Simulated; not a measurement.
Single-point calculation, with input and output: BaLaMn2O6

The run: single-point calculation of BaLaMn2O6 (P4/mmm, 10 atoms in the cell). Method and program: DFT PBE, scalar-relativistic, plane waves, PAW, spin-polarised.

The structure derives from a Materials Project entry. Figures and captions count atoms from 1; the log counts them from 0 in places.

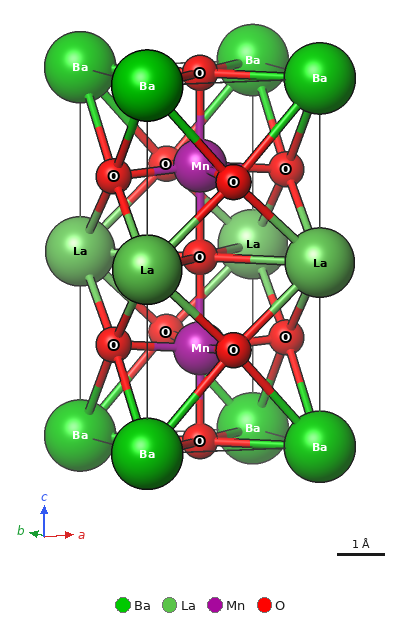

Figure 1. The input geometry (ball-and-stick view of the cell of the calculation, seen slightly off an axis).

Results in brief

| quantity | value |
| --- | --- |
| outcome | converged |
| space group (tolerance 0.01 Å) | P4/mmm (123) |
| electrons treated | 87 |
| free energy | −23411.5713 eV |
| Fermi energy | 12.039 eV |
| gap on the k-point mesh | none (metallic) |
| net moment of the cell | 7.00 μB |
| integrated absolute moment | 7.41 μB |
| pressure | −4.79 GPa |
| largest force (length of the vector) | 0.247 eV/Å |
| hardware | 2 threads of Arm Neoverse V1, 24 GiB of memory available, shared host |
| wall time | 70 s (CPU time 2.3 min) |
| peak memory | 0.68 GiB |

The input
```yaml
crystal:
  lattice:
    - [3.964696, 0.0, 0.0]
    - [0.0, 3.964696, 0.0]
    - [0.0, 0.0, 7.931052]
  atoms:
    - { symbol: Ba, position: [0.0, 0.0, 0.0], spin: 0.01 }
    - { symbol: La, position: [0.0, 0.0, 0.5], spin: 0.02 }
    - { symbol: Mn, position: [0.5, 0.5, 0.747851], spin: 3.26 }
    - { symbol: Mn, position: [0.5, 0.5, 0.252149], spin: 3.26 }
    - { symbol: O, position: [0.0, 0.5, 0.72827], spin: -0.09 }
    - { symbol: O, position: [0.5, 0.0, 0.72827], spin: -0.09 }
    - { symbol: O, position: [0.0, 0.5, 0.27173], spin: -0.09 }
    - { symbol: O, position: [0.5, 0.0, 0.27173], spin: -0.09 }
    - { symbol: O, position: [0.5, 0.5, 0.0], spin: -0.06 }
    - { symbol: O, position: [0.5, 0.5, 0.5], spin: -0.11 }
magnetization:
  spin_polarized: true
basis:
  ecutwfc: 420
  fft_grid_basis: typed
kpoints:
  mp_grid: { grid: [6, 6, 4] }
hamiltonian:
  xc: pbe
scf:
  occupations: { method: gaussian, width: 0.05 }
output:
  forces: true
  stress: true
  eigenvalues: true
  bader: true
  write_density: true
  volumetric_format: npy
  populations: true
```

Command:
```bash
dft run input.yaml --threads 2 --pin off --max-ram 4096MiB --backend cpu --events-out ev --progress --plain --runs-dir out
```

What the program printed
```
Warning: where an SCF of this run starts from atoms to list the orders of its open shells, La (site 1, from 0) starts with 0.13 μB on its 4f shell, in the place of the 0.02 μB that the deck gives it: an open f shell starts with all that it can hold by Hund's first rule. To start from spheres of the given moment, type scf.initial_density.shell_occupations: []
La: projections on atomic orbitals take those of the free atom [Kr 4d10] 4f0 5s2 5p6 5d1 6s2, of charge +0.00 (hamiltonian.pseudopotentials.projection_atoms); the dataset's partial waves leave at most 1.9e-5 of an orbital's norm unspanned inside its sphere
Engine: dft, aarch64-unknown-linux-gnu
Pseudopotentials: kind: paw
Pseudopotential: Ba, paw, valence charge 10, recommended cutoff 420 eV (normal), Ba.paw
Pseudopotential: La, paw, valence charge 11, recommended cutoff 420 eV (normal), La.paw
Pseudopotential: Mn, paw, valence charge 15, recommended cutoff 420 eV (normal), Mn.paw
Pseudopotential: O, paw, valence charge 6, recommended cutoff 420 eV (normal), O.paw
Functional definition: PBE
  parameter kappa = 0.804
  parameter beta = 0.06672455060314922
  exchange = pbe_x(kappa = kappa, mu = beta*pi^2/3)
  correlation = pbe_c(beta = beta)
Crystal: 10 atoms, lattice volume = 124.667 Å³
Basis set: ecut = 420 eV, 2435 PW (Γ), exchange–correlation on 54×54×108 points (8 copies of the dense FFT grid, shifted against one another)
Bands: 58, of which v1, the nominal top of the filled ones, is band 44 counted from 1 (43 counted from 0)
Symmetry: 16 space group operations
Space group: P4/mmm (ITA 123), of the structure as read, at distance tolerance 5.0e-5 Å
Magnetic group: BNS 123.339 (UNI 999), of the structure as read, at distance tolerance 5.0e-5 Å
k-points: 30 of 144
Non-local potential: Ba, projectors of the file, l = 0: 3, l = 1: 2, l = 2: 2, l = 3: 2
Non-local potential: La, projectors of the file, l = 0: 3, l = 1: 2, l = 2: 2, l = 3: 3
Non-local potential: Mn, projectors of the file, l = 0: 3, l = 1: 2, l = 2: 3, l = 3: 1
Non-local potential: O, projectors of the file, l = 0: 2, l = 1: 2, l = 2: 1
PAW form: soft (Blöchl's): semilocal exchange-correlation on the pseudo side does not see the compensation charge
PAW one-centre angular grid: Ba, 194 points (default); XC on 64 Gauss nodes
PAW one-centre angular grid: La, 590 points (default); XC on 64 Gauss nodes
PAW one-centre angular grid: Mn, 590 points (default); XC on 64 Gauss nodes
PAW one-centre angular grid: O, 110 points (default); XC on 64 Gauss nodes
Initial density: superposition of atomic densities (chi_scale 0.1, normalization cell, long waves kept (reshape's long-wave potential 0.21 eV rms))
Starting moments: Σ|m| = 7.08 μB on 10 of 10 sites
Initial wavefunctions: pseudopotential atomic-orbital guess
Functional: x = pbe(κ = 0.804, μ = 0.2195149727645171), c = pbe(β = 0.06672455060314922)
SCF iter   1: F=—  HF=-23405.788240 eV  |F-HF|=—  |Δ(HF+E_count)|=         —  Δρ=6.61e-2 (↑6.61e-2 ↓5.10e-2)  dr2=1.40e1  dr2_m=6.94e-1  M=6.778 μB ∫|m|=7.248 μB  β_m=0.30  ethr=3.10e-3  ⟨swp⟩=6.4  Hψ=13078  notcnv=0  defer=16
Mixer restart at iter 1: flushing history
preconditioner: auto → Kerker (q_TF=auto, 2.570 Å⁻¹)  [metal: Δε(μ)=0.018 eV  Ē_g=9.874 eV  σ=0.050 eV  W_gap=0.19  n_scr=38 (ndim 8)  ℏωp=27.2 eV  f_vac=0.000  D(μ)=1.29/eV (n_scr^D=2)]
spin=Collinear: Kerker preconditioning applied to the charge; magnetization (m = ρ↑ − ρ↓) channel mixes plain (no charge-response kernel on spin).
SCF iter   2: F=—  HF=-23404.712673 eV  |F-HF|=—  |Δ(HF+E_count)|=    1.08e0  Δρ=3.16e-2 (↑3.16e-2 ↓2.33e-2)  dr2=3.65e0  dr2_m=3.07e-1  M=6.824 μB ∫|m|=7.219 μB  β_m=0.40  ethr=3.10e-3  ⟨swp⟩=3.1  Hψ=6923  notcnv=0  defer=437
SCF iter   3: F=—  HF=-23408.909714 eV  |F-HF|=—  |Δ(HF+E_count)|=    4.20e0  Δρ=1.58e-2 (↑1.58e-2 ↓1.30e-2)  dr2=1.35e0  dr2_m=1.13e-1  M=6.996 μB ∫|m|=7.349 μB  β_m=0.70  ethr=3.10e-3  ⟨swp⟩=2.9  Hψ=5535  notcnv=0  defer=437
SCF iter   4: F=—  HF=-23411.672124 eV  |F-HF|=—  |Δ(HF+E_count)|=    2.76e0  Δρ=5.41e-3 (↑5.41e-3 ↓4.51e-3)  dr2=4.53e-1  dr2_m=1.59e-3  M=7.000 μB ∫|m|=7.381 μB  β_m=0.76  ethr=1.55e-3  ⟨swp⟩=3.0  Hψ=6175  notcnv=0  defer=436
SCF iter   5: F=—  HF=-23411.600812 eV  |F-HF|=—  |Δ(HF+E_count)|=   7.13e-2  Δρ=2.45e-3 (↑2.45e-3 ↓2.15e-3)  dr2=1.58e-1  dr2_m=1.07e-3  M=7.000 μB ∫|m|=7.385 μB  β_m=0.88  ethr=5.21e-4  ⟨swp⟩=2.9  Hψ=5848  notcnv=0  defer=425
SCF iter   6: F=—  HF=-23411.569976 eV  |F-HF|=—  |Δ(HF+E_count)|=   3.08e-2  Δρ=3.12e-3 (↑2.09e-3 ↓3.12e-3)  dr2=6.12e-2  dr2_m=7.00e-4  M=7.000 μB ∫|m|=7.388 μB  β_m=0.94  ethr=1.81e-4  ⟨swp⟩=2.4  Hψ=6121  notcnv=0  defer=427
SCF iter   7: F=—  HF=-23411.571573 eV  |F-HF|=—  |Δ(HF+E_count)|=   1.60e-3  Δρ=2.35e-3 (↑2.35e-3 ↓1.08e-3)  dr2=9.66e-3  dr2_m=2.15e-3  M=7.000 μB ∫|m|=7.378 μB  β_m=0.83  ethr=7.03e-5  ⟨swp⟩=2.5  Hψ=6527  notcnv=0  defer=424
SCF iter   8: F=—  HF=-23411.570070 eV  |F-HF|=—  |Δ(HF+E_count)|=   1.50e-3  Δρ=7.65e-4 (↑7.65e-4 ↓4.91e-4)  dr2=2.71e-3  dr2_m=2.01e-4  M=7.000 μB ∫|m|=7.378 μB  β_m=0.91  ethr=1.11e-5  ⟨swp⟩=2.0  Hψ=5570  notcnv=0  defer=422
SCF iter   9: F=—  HF=-23411.570345 eV  |F-HF|=—  |Δ(HF+E_count)|=   2.76e-4  Δρ=4.09e-4 (↑3.20e-4 ↓4.09e-4)  dr2=5.52e-4  dr2_m=6.93e-6  M=7.000 μB ∫|m|=7.377 μB  β_m=0.85  ethr=3.11e-6  ⟨swp⟩=2.0  Hψ=5232  notcnv=0  defer=422
SCF iter  10: F=—  HF=-23411.570312 eV  |F-HF|=—  |Δ(HF+E_count)|=   3.34e-5  Δρ=1.75e-4 (↑1.75e-4 ↓7.47e-5)  dr2=5.42e-5  dr2_m=9.25e-6  M=7.000 μB ∫|m|=7.378 μB  β_m=0.93  ethr=6.34e-7  ⟨swp⟩=2.0  Hψ=6332  notcnv=0  defer=423
SCF iter  11: F=—  HF=-23411.571336 eV  |F-HF|=—  |Δ(HF+E_count)|=   1.02e-3  Δρ=4.93e-5 (↑4.80e-5 ↓4.93e-5)  dr2=1.21e-5  dr2_m=8.97e-8  M=7.000 μB ∫|m|=7.378 μB  β_m=0.92  ethr=6.23e-8  ⟨swp⟩=2.0  Hψ=5977  notcnv=0  defer=422
SCF iter  12: F=—  HF=-23411.571339 eV  |F-HF|=—  |Δ(HF+E_count)|=   3.00e-6  Δρ=8.96e-6 (↑8.88e-6 ↓8.96e-6)  dr2=5.10e-7  dr2_m=3.39e-9  M=7.000 μB ∫|m|=7.378 μB  β_m=0.96  ethr=1.39e-8  ⟨swp⟩=2.0  Hψ=5830  notcnv=0  defer=423
SCF iter  13: F=—  HF=-23411.571339 eV  |F-HF|=—  |Δ(HF+E_count)|=   1.01e-7  Δρ=2.94e-6 (↑2.73e-6 ↓2.94e-6)  dr2=3.31e-8  dr2_m=1.17e-10  M=7.000 μB ∫|m|=7.378 μB  β_m=0.98  ethr=5.87e-10  ⟨swp⟩=2.0  Hψ=5868  notcnv=0  defer=423
SCF iter  14: F=-23411.571339 eV  HF=-23411.571339 eV  |F-HF|=2.70e-8  |Δ(HF+E_count)|=   1.76e-8  Δρ=2.72e-6 (↑2.72e-6 ↓2.56e-6)  dr2=3.31e-8  dr2_m=8.41e-11  M=7.000 μB ∫|m|=7.378 μB  ethr=3.80e-11  ⟨swp⟩=10.4  Hψ=16782  notcnv=0
SCF 1 converged in 14 iterations: F = -23411.571339 eV  dr2 = 3.31e-8
  greatest PAW one-centre occupation: 1.000 electrons in one spin orbital (limit 2), on the Mn atom at site 3 (counted from 0), in its partial waves of l = 1
```

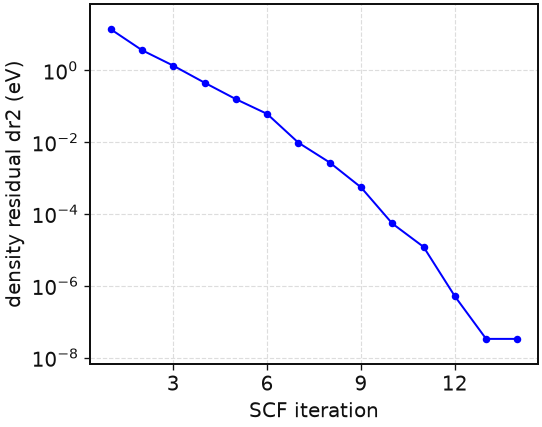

Figure 2. Convergence of the self-consistent field: density residual dr2 against the SCF iteration. The residual falls almost steadily, with no more than small rises.

```
SCF converged after 14 iterations
Magnetization: 7.0000 μB (47.0000 up, 40.0000 down)
Absolute magnetization: 7.4083 μB (∫|ρ↑−ρ↓|, with the PAW one-centre terms)
Spin contamination: 0.1194 ħ² per cell (⟨S²⟩ above its minimum at these occupations)
Per-site moments (μB) at R_I (Å): [(0.004323871335372496, 1.1564286636140617), (0.01966074393238026, 1.1074168218049971), (2.9043078467578773, 0.8108591573164502), (2.9043078467578765, 0.81085915731645), (0.03673968334662668, 0.8202239702204203), (0.0367396833466269, 0.8202239702204203), (0.036739683346626445, 0.8202239702204203), (0.036739683346626736, 0.8202239702204203), (0.08061929842048686, 0.8249203176835499), (0.0291482029327138, 0.81085915731645)]
Free energy (F): -23411.571339 eV
Harris-Foulkes:  -23411.571339 eV  (|F-HF|=2.70e-8)
Internal energy: -23411.568981 eV  (E = F + TS)
E sigma→0 (E₀):  -23411.570160 eV
Entropy (-TS):   -0.002357 eV (-0.236 meV/atom)
Fermi energy:    12.038626 eV
--- Per-component energies (eV) ---
  E_band       = -489.888786
  E_kinetic    = 2006.222221
  E_local      = -7173.577935  (includes V_loc(G=0)·N_el)
  E_nonlocal   = 924.206120
  E_hartree    = 2897.422160
  E_xc         = -978.092284
  E_vxc        = -1139.986153  (∫ρ·V_xc dr)
  E_paw        = -14186.346840  (= ΣΔE_a)
  E_vpaw       = -901.617273  (= ΣTr[D̂ρ^β])
  E_aug_tail   = 0.014540  (compensation charges beyond the density's cutoff)
  E_ewald      = -6901.416965
  E_smearing   = -0.002357  (= −TS)
  E_closure    = 0.000000  (closes the sum)
  Σ components = -23411.571339   (vs F -23411.571339, Δ=0.00e0)
--- Forces (eV/Å), atoms counted from 1 ---
  atom   1  Ba     0.00000000     0.00000000     0.00000000
  atom   2  La    -0.00000000     0.00000000     0.00000000
  atom   3  Mn     0.00000000     0.00000000    -0.24724116
  atom   4  Mn     0.00000000     0.00000000     0.24724116
  atom   5  O      0.00000000     0.00000000     0.13011637
  atom   6  O      0.00000000     0.00000000     0.13011637
  atom   7  O      0.00000000     0.00000000    -0.13011637
  atom   8  O      0.00000000     0.00000000    -0.13011637
  atom   9  O      0.00000000     0.00000000     0.00000000
  atom  10  O      0.00000000     0.00000000     0.00000000
  max |Σ_I F_I| component: 2.78e-17 eV/Å
--- Stress (GPa, compression-positive) ---
       -4.871896       0.000000       0.000000
        0.000000      -4.871896       0.000000
        0.000000       0.000000      -4.616444
  P = ⅓ Tr σ = -4.7867 GPa (-47.867 kbar)
--- Band table (eV; the first three rows and the last of 60) ---
  k-point 0 ↑: bands = ["-69.8472", "-69.8471", "-38.5512", "-38.5512", "-38.5510", "-38.5510", "-38.5332", "-38.5303", "-19.5837", "-14.0547", "-6.8958", "-6.6201", "-5.4870", "-5.4350", "-5.4249", "-5.3774", "-3.1338", "-3.1338", "-2.6115", "0.8043", "0.8607", "0.8607", "5.9558", "7.1558", "7.1558", "7.1816", "7.1816", "7.7065", "8.3093", "8.3093", "8.4293", "8.4446", "9.0417", "9.0761", "9.0907", "9.0907", "9.3072", "9.5040", "9.5040", "9.8980", "9.8980", "10.4853", "10.5500", "10.5500", "10.8130", "10.8622", "10.9290", "11.1965", "11.1965", "12.9772", "15.0146", "15.2446", "15.2768", "15.2809", "15.4161", "15.4161", "15.5169", "15.5451"]
  k-point 1 ↑: bands = ["-69.8472", "-69.8471", "-38.5511", "-38.5511", "-38.5510", "-38.5510", "-38.5328", "-38.5307", "-19.5837", "-14.0553", "-6.8542", "-6.6358", "-5.4835", "-5.4428", "-5.4386", "-5.4058", "-3.1336", "-3.1336", "-2.5894", "0.8000", "0.8589", "0.8589", "6.1455", "7.1436", "7.1436", "7.2455", "7.2455", "7.4027", "8.3408", "8.3408", "8.5044", "8.6128", "8.8177", "8.8177", "9.0465", "9.0712", "9.2055", "9.6495", "9.6495", "9.8534", "9.9801", "9.9801", "10.5846", "10.5846", "10.8673", "10.9138", "11.1081", "11.1081", "11.5330", "12.8033", "15.1400", "15.2446", "15.3384", "15.3634", "15.4134", "15.4134", "15.5396", "15.5396"]
  k-point 2 ↑: bands = ["-69.8471", "-69.8471", "-38.5511", "-38.5511", "-38.5511", "-38.5511", "-38.5320", "-38.5316", "-19.5836", "-14.0559", "-6.7983", "-6.6655", "-5.4793", "-5.4616", "-5.4428", "-5.4333", "-3.1334", "-3.1334", "-2.5675", "0.7955", "0.8571", "0.8571", "6.5051", "6.9380", "7.1432", "7.1432", "7.3021", "7.3021", "8.4461", "8.4461", "8.5441", "8.5441", "8.6100", "8.9118", "9.0556", "9.0621", "9.0736", "9.3718", "9.7048", "9.7048", "10.0618", "10.0618", "10.6834", "10.6834", "10.8782", "10.8935", "10.9694", "10.9694", "12.2705", "12.3234", "15.1850", "15.2446", "15.3584", "15.4107", "15.4107", "15.5346", "15.5346", "15.6089"]
  k-point 29 ↓: bands = ["-66.1656", "-66.1656", "-34.9670", "-34.9670", "-34.9669", "-34.9669", "-34.9308", "-34.9302", "-19.4737", "-13.8750", "-5.9840", "-5.9840", "-5.7084", "-5.5933", "-5.5933", "-5.4322", "-3.3262", "-2.9001", "-2.9001", "0.2833", "0.2833", "0.5854", "5.6107", "5.8823", "7.0801", "7.0914", "7.4129", "7.5709", "7.5962", "7.6156", "8.0245", "8.0245", "8.4947", "8.4947", "10.3322", "10.3322", "10.3498", "10.3498", "10.6551", "10.6868", "13.8802", "13.8802", "14.0276", "14.0276", "14.0764", "14.1878", "15.1446", "15.1622", "15.1622", "15.2338", "15.3152", "15.4538", "15.4538", "15.5145", "15.5783", "16.4907", "16.4993", "17.0020"]
--- Löwdin populations: 10 sites ---
  site symbol       q [e]    m [muB]
     0     Ba      8.2292     0.0068
     1     La     10.0746     0.0635
     2     Mn     13.6685     3.2392
     3     Mn     13.6685     3.2392
     4      O      6.7867     0.0596
     5      O      6.7867     0.0596
     6      O      6.7867     0.0596
     7      O      6.7867     0.0596
     8      O      6.9940     0.1137
     9      O      6.6779     0.0541
  spilling = 0.006215 (of n_electrons = 87.000000)
--- Bader charges: 10 sites ---
  site symbol  charge [e]  shift [e]    m [muB]
     0     Ba      1.5381     0.0000     0.0130
     1     La      2.1200     0.0000     0.0380
     2     Mn      1.7597     0.0052     3.2296
     3     Mn      1.7597     0.0052     3.2296
     4      O     -1.1962     0.0017     0.0750
     5      O     -1.1962     0.0017     0.0750
     6      O     -1.1962     0.0017     0.0750
     7      O     -1.1962     0.0017     0.0750
     8      O     -1.2244     0.0016     0.1241
     9      O     -1.1682     0.0020     0.0659
  estimated error of the sums over rays = 5.2e-4 e
```

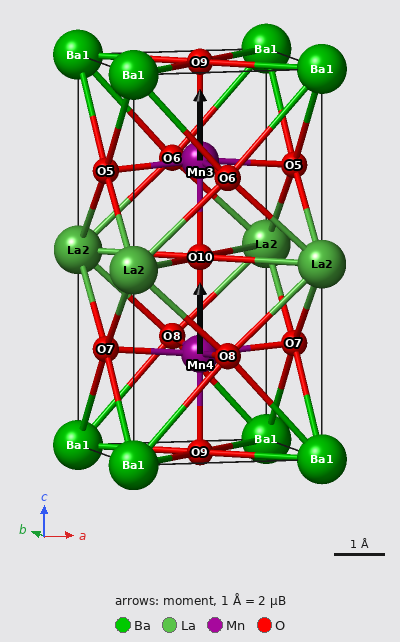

Figure 3. Magnetic moments of the sites as black arrows (ball-and-stick view of the cell of the calculation, seen slightly off an axis; atoms are numbered from 1 in the order of the input); small moments hardly show. The run is collinear, so the axis drawn is arbitrary. Site moments: Mn3, Mn4 (2.90 μB); O9 (0.08 μB). They are counted near the atoms and needn't add up to the moment of the cell.

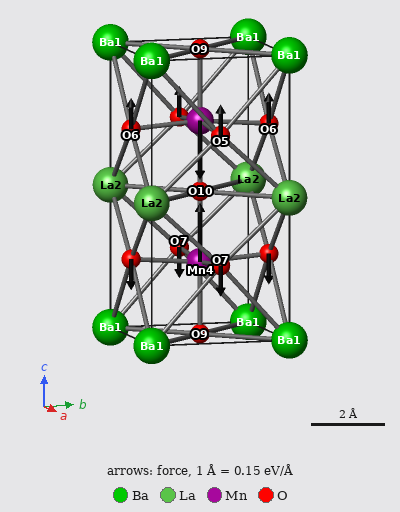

Figure 4. Forces on the atoms as black arrows (ball-and-stick view of the cell of the calculation, seen slightly off an axis; atoms are numbered from 1 in the order of the input). The largest act on Mn3, Mn4 (0.25 eV/Å); O5, O6, O7, O8 (0.13 eV/Å). The geometry is not a stationary point of this energy.

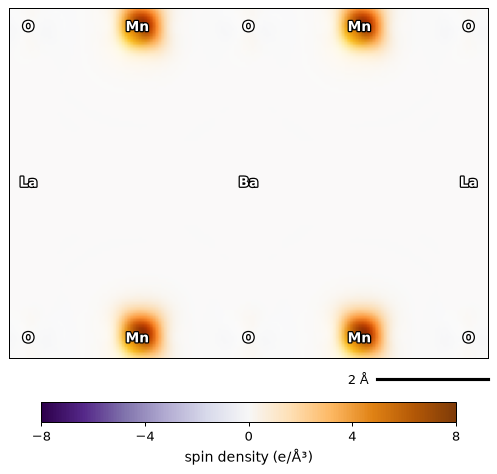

Figure 5. Spin density (up minus down) on the (110) plane of the conventional cell. The section cuts through Ba, La, Mn and O sites. The cell of the calculation (10 atoms) carries 7.0 μB net. The fields are those of the smooth PAW valence density.

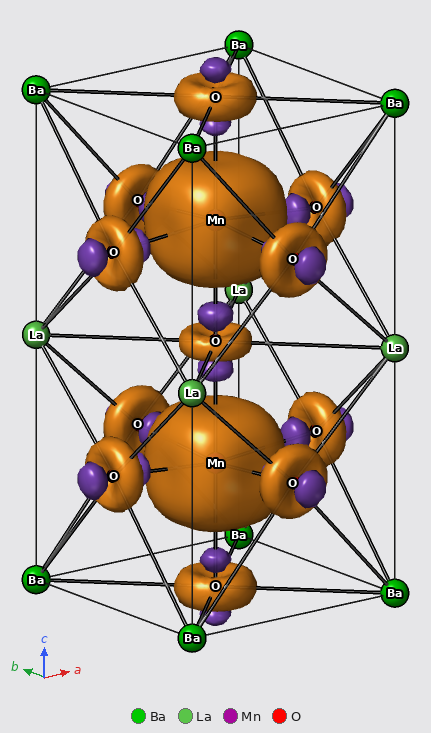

Figure 6. Isosurfaces of the spin density at +0.06 (orange) and −0.06 e/Å³ (purple), seen at an oblique angle. Sticks mark near contacts. The outline is the cell set on symmetry axes. The cell of the calculation (10 atoms) carries 7.0 μB net.
